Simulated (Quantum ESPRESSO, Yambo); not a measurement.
# Quasiparticle gap of BaS (Fm-3m) in Yambo, part 3 of 3

Wanted: ground state, empty states, screening and self-energy for BaS (Fm-3m).

Quantum ESPRESSO 7.5 and Yambo 5.3.0; PBE and many-body steps on it, plane waves. Known limits of the many-body steps: not at the basis limit.

So far. Step 3 (Bands along the symmetry lines): The gap is 2.099 eV, as in the run before at this level. Step 4 (Empty states on the mesh, 4×4×4 mesh, 356 bands): On this mesh the gap is 2.099 eV.

**6. Screening and self-energy, 4×4×4 mesh, 356 bands, screening to 176.9 eV**

Now the one-shot GW correction: screening in the RPA, then the self-energy of the levels asked for.

This step: G0W0 on PBE with spin-orbit coupling, plane waves, norm-conserving pseudopotentials.

Input file gw4.in:

```
HF_and_locXC
gw0
dyson
ppa
em1d
rim_cut
RandQpts= 1000000
RandGvec= 1 RL
EXXRLvcs= 40 Ry
VXCRLvcs= 160 Ry
Chimod= "HARTREE"
% BndsRnXp
 1 | 356 |
%
NGsBlkXp= 13 Ry
% LongDrXp
 1 | 1 | 1 |
%
% GbndRnge
 1 | 356 |
%
DysSolver= "n"
ExtendOut
PPAPntXp= 27.21138 eV
% QPkrange
 1 | 1 | 13 | 20 |
 7 | 7 | 13 | 20 |
%
```

Run with:

```sh
$ OMP_NUM_THREADS=2 mpirun -n 2 yambo -F gw4.in -J gw4 -C gw4 > gw4.log
```

The program printed:

```text
 Yambo, version 5.3.0

 [02] CORE Variables Setup
 =========================

  [... cell, symmetries and grids as in the set-up ...]

  [02.05] Energies & Occupations
  ==============================

  [X] === General ===
  [X] Electronic Temperature                        :  0.000000  0.000000 [eV K]
  [X] Bosonic    Temperature                        :  0.000000  0.000000 [eV K]
  [X] Finite Temperature mode                       : no
  [X] El. density                                   :  0.24558E+24 [cm-3]
  [X] Fermi Level                                   :  5.942697 [eV]

  [X] === Gaps and Widths ===
  [X] Conduction Band Min                           :  2.099342 [eV]
  [X] Valence Band Max                              :  0.000000 [eV]
  [X] Filled Bands                                  :  16
  [X] Empty Bands                                   :    17   356
  [X] Direct Gap                                    :  2.188624 [eV]
  [X] Direct Gap localized at k                     :   7
  [X] Indirect Gap                                  :  2.099342 [eV]
  [X] Indirect Gap between kpts                     :   1   7
  [X] Last valence band width                       :  1.088787 [eV]
  [X] 1st conduction band width                     :  3.430294 [eV]

 [03] Transferred momenta grid and indexing
 ==========================================

 IBZ Q-points                                      :   8
 BZ  Q-points                                      :   64

 K/Q-points units:
 rlu = crystal or reduced units; cc = cartesian coordinates; iku = interal k-units

 Q [1]          [rlu]:  0.000000  0.000000  0.000000
 Q [2]          [rlu]:  0.74313E-17  0.74313E-17  0.25000
 Q [3]          [rlu]: -0.14863E-16 -0.14863E-16 -0.50000
 Q [4]          [rlu]:  0.74488E-17  0.25000      0.25000
 Q [5]          [rlu]:  0.16929E-16  0.25000      0.50000
 Q [6]          [rlu]: -0.14863E-16  0.25000     -0.25000
 Q [7]          [rlu]: -0.14898E-16 -0.50000     -0.50000
 Q [8]          [rlu]:  0.250000 -0.500000 -0.250000

 [04] Coloumb potential Random Integration (RIM)
 ===============================================

  [04.01] RIM initialization
  ==========================

  * Diagonal components only detected *

  8 x (sBL volume)        :  0.070521 [a.u.]
  sBZ random points       :  1000000
  Points outside the sBZ  :   7987327
  RL volume               :  0.564170 [a.u.]
  Integrated volume       :  0.565065 [a.u.]

  [04.02] RIM integrals
  =====================

  Gamma point sphere radius             :  0.074942 [a.u.]
  Points outside the sphere             :   799513
  [Int_sBZ(q=0) 1/q^2]*(Vol_sBZ)^(-1/3) =:  7.764325
                                 should be <:  7.795600

  Summary of Coulomb integrals for non-metallic bands |Q|[au] RIM/Bare

  Q [1] 0.100000E-4 0.995988 * Q [2] 0.225398 1.066654
  Q [4] 0.260268 1.065697 * Q [6] 0.368074 1.027401
  Q [5] 0.431605 1.020783 * Q [3] 0.450797 1.018057
  Q [7] 0.520535 1.014668 * Q [8] 0.581976 1.011636

 [05] Dipoles
 ============

  [05.01] Setup: observables and procedures
  =========================================

  [WARNING] [x,Vnl] slows the Dipoles computation. To neglect it rename the ns.kb_pp file

 [06] Dynamic Dielectric Matrix (PPA)
 ====================================

 [WR./gw4//ndb.pp]---------------------------------------------------------------
  Brillouin Zone Q/K grids (IBZ/BZ)                :    8   64    8   64
  RL vectors                                       :  2421 [WF]
  Coulomb cutoff potential                         : none
  Electronic Temperature                           :  0.000000 [K]
  Bosonic    Temperature                           :  0.000000 [K]
  PPA    diel. fun.  energies                      : Perdew, Burke & Ernzerhof(X)+Perdew, Burke & Ernzerhof(C)
  wavefunctions                                    : Perdew, Burke & Ernzerhof(X)+Perdew, Burke & Ernzerhof(C)
  Global Gauge                                     : length
  X matrix size                                    :   339
  X band range                                     :     1   356
  X e/h energy range                               : -1.000000 -1.000000 [eV]
  X Time ordering                                  : R
  X Hxc Kernel                                     : HARTREE
  X Drude frequency                                :  0.000000  0.000000
  X poles                                          :  100.0000 [o/o]
  RL vectors in the sum                            :  2421
  [r,Vnl] included                                 : yes
  Field direction                                  :  0.577350E-5  0.577350E-5  0.577350E-5
  BZ energy Double Grid                            : no
  BZ energy DbGd points                            : 0
  BZ Q point size factor                           : -1.000000
  X Optical Averaged directions                    : none

 [07] Local Exchange-Correlation + Non-Local Fock
 ================================================

 [VXC] Plane waves :  15065
 [EXS] Plane waves :  1917

 QP @ state[ 1 ] K range:  1  1
 QP @ state[ 1 ] b range:  13  20
 QP @ state[ 2 ] K range:   7   7
 QP @ state[ 2 ] b range:  13  20

 [xc] Functional : Perdew, Burke & Ernzerhof(X)+Perdew, Burke & Ernzerhof(C)
 [xc] LIBXC used to calculate xc functional
  PP Number of Atomic Species                      :  2
  NLCC RL compoments                               :  15065
  PP Number of Atomic Species                      :  2
  NLCC RL compoments                               :  15065

 [xc] E_xc :  -6.042882 [Ha]
      E_xc :  -12.08576 [Ry]

  Local XC kind (lXC) : Perdew, Burke & Ernzerhof(X)+Perdew, Burke & Ernzerhof(C)
  Non-Local XC kind (nlXC) : Hartree-Fock

  Corrections @ K [1] :  [eV]
 <13|nlXC|13> = -15.64585 -0.34808E-17 <13|lXC|13> = -12.60528 -0.12010E-10
 <14|nlXC|14> = -15.64586 -0.64450E-17 <14|lXC|14> = -12.60528 -0.28889E-10
 <15|nlXC|15> = -15.64585  0.21228E-17 <15|lXC|15> = -12.60528 -0.17028E-11
 <16|nlXC|16> = -15.64585  0.19169E-17 <16|lXC|16> = -12.60528  0.43989E-09
 <17|nlXC|17> = -4.022344 -0.53913E-19 <17|lXC|17> = -7.960811 -0.130504E-8
 <18|nlXC|18> = -4.022344  0.46574E-18 <18|lXC|18> = -7.960811  0.15805E-09
 <19|nlXC|19> = -4.539897 -0.14355E-17 <19|lXC|19> = -8.944806  0.88878E-10
 <20|nlXC|20> = -4.539895  0.25547E-18 <20|lXC|20> = -8.944806 -0.34092E-09

  Corrections @ K [7] :  [eV]
 <13|nlXC|13> = -15.72023  0.62899E-17 <13|lXC|13> = -12.53430  0.32556E-10
 <14|nlXC|14> = -15.72023 -0.63448E-17 <14|lXC|14> = -12.53430  0.23417E-09
 <15|nlXC|15> = -15.66297  0.16392E-17 <15|lXC|15> = -12.57879 -0.52098E-10
 <16|nlXC|16> = -15.66297 -0.13195E-16 <16|lXC|16> = -12.57879  0.35853E-09
 <17|nlXC|17> = -4.202694  0.75645E-18 <17|lXC|17> = -7.956267 -0.10051E-09
 <18|nlXC|18> = -4.202694 -0.60923E-18 <18|lXC|18> = -7.956267 -0.110270E-8
 <19|nlXC|19> = -6.051805  0.10158E-18 <19|lXC|19> = -10.94970 -0.15043E-11
 <20|nlXC|20> = -6.051805  0.14044E-17 <20|lXC|20> = -10.94970  0.81063E-10

 [08] Dyson equation: Newton solver
 ==================================

  [08.01] G0W0 (W PPA)
  ====================

  [  GW  ] Bands range     :     1   356
  [GW/PPA] G damping       :  0.100000 [eV]

  QP @ state[ 1 ] K range:  1  1
  QP @ state[ 1 ] b range:  13  20
  QP @ state[ 2 ] K range:   7   7
  QP @ state[ 2 ] b range:  13  20

   Sc/G bands                                       :     1   356
   Sc/G damping                                     :  0.100000 ev
   Sc bands terminator                              : no
   Sx RL components                                 :  1917

   QP @ state[ 1 ] K range                          :  1  1
   QP @ state[ 1 ] b range                          :  13  20
   QP @ state[ 2 ] K range                          :   7   7
   QP @ state[ 2 ] b range                          :  13  20
   GF energies kind                                 : Perdew, Burke & Ernzerhof(X)+Perdew, Burke & Ernzerhof(C)
   GF WF`s kind                                     : Perdew, Burke & Ernzerhof(X)+Perdew, Burke & Ernzerhof(C)
   Xs energies kind                                 : Perdew, Burke & Ernzerhof(X)+Perdew, Burke & Ernzerhof(C)
   Xs WF`s kind                                     : Perdew, Burke & Ernzerhof(X)+Perdew, Burke & Ernzerhof(C)

 [11] Game Over & Game summary
```

Numbers from this step:

```yaml
g0w0_gap_on_the_points_computed: 3.527 eV
starting_gap_on_the_mesh: 2.099 eV
k_of_the_valence_top: 0, 0, 0
k_of_the_conduction_bottom: 0, -0.5, -0.5
least_direct_g0w0_gap_on_the_computed_points: 3.630 eV
z_at_the_valence_top: 0.7901
z_at_the_conduction_bottom: 0.8333
```

The gap on the mesh goes from 2.10 eV to 3.53 eV, a correction of +1.43 eV.

Limits: finite bands, cutoff and mesh. v1 is the top filled band, c1 the lowest empty one. The levels before and after the correction (eV, zero at the valence-band top of each column):

|  | conduction bottom | valence top |
| --- | --- | --- |
| Kohn-Sham | 2.10 | 0.00 |
| G0W0 | 3.53 | 0.00 |

|  | level | energy (eV) |
| --- | --- | --- |
| Kohn-Sham | Γ v3-v1 | 0.000 |
| Kohn-Sham | Γ c1-c2 | 3.582 |
| Kohn-Sham | Γ c3 | 3.837 |
| Kohn-Sham | (0 -0.5 -0.5) v3 | -0.231 |
| Kohn-Sham | (0 -0.5 -0.5) v2-v1 | -0.089 |
| Kohn-Sham | (0 -0.5 -0.5) c1-c2 | 2.099 |
| Kohn-Sham | (0 -0.5 -0.5) c3 | 5.925 |
| G0W0 | Γ v3-v1 | 0.000 |
| G0W0 | Γ c1-c2 | 4.913 |
| G0W0 | Γ c3 | 5.494 |
| G0W0 | (0 -0.5 -0.5) v3 | -0.261 |
| G0W0 | (0 -0.5 -0.5) v2-v1 | -0.103 |
| G0W0 | (0 -0.5 -0.5) c1-c2 | 3.527 |
| G0W0 | (0 -0.5 -0.5) c3 | 7.849 |

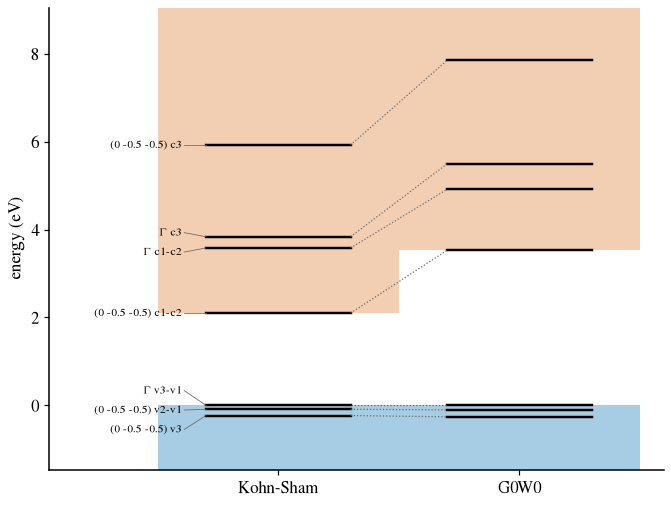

Levels before and after the correction. Shaded: valence and conduction bands.

**7. Where the time went**

Times are wall times on the hardware named with each run, good to a factor of about two.

| step | time | memory (GiB) |
| --- | --- | --- |
| ground state | 10 s | 0.3 |
| bands along the symmetry lines | 11 s | 0.24 |
| empty states on the mesh | 52 s | 0.7 |

**8. Summary of results**

| Quantity | Value |
| --- | --- |
| PBE gap | 2.10 eV, indirect |
| G0W0 gap on the mesh | 3.53 eV |
| GW settings | 4×4×4 mesh, 356 bands, screening to 176.9 eV, Godby-Needs plasmon pole |
| known limits | not at the basis limit |

G0W0 moves the gap on the mesh from 2.10 eV to 3.53 eV (+1.43 eV), with Z of 0.79 and 0.83 at the edges. Only 2 of the mesh's irreducible points were corrected, so a valley elsewhere could overtake. The dearest step here is «screening and self-energy». Bands and cutoff are finite, so the gap is not at the basis limit. The miss can reach some tenths of an eV and take either sign; the mesh is an error of its own. In the G0W0 run levels were corrected at 2 k points alone, so a gap called «on the mesh» is the least over those, and an edge elsewhere would be missed.

[Paths, hosts, dates, memory and timing lines, banners, echoed tables and standing remarks are left out of the program output.]

[Logs are printed without paths, hosts, clocks, repeated set-up lines and the standing remarks that a program may print on its own settings, such as how far it seeks lower states.]

[Runs of the session that timed out or met a known fault of the program may be left out.]

[Hosts, paths, dates, database ids (printed as entryN), source tags and the programs' standing remarks are cut or masked in the printed files.]
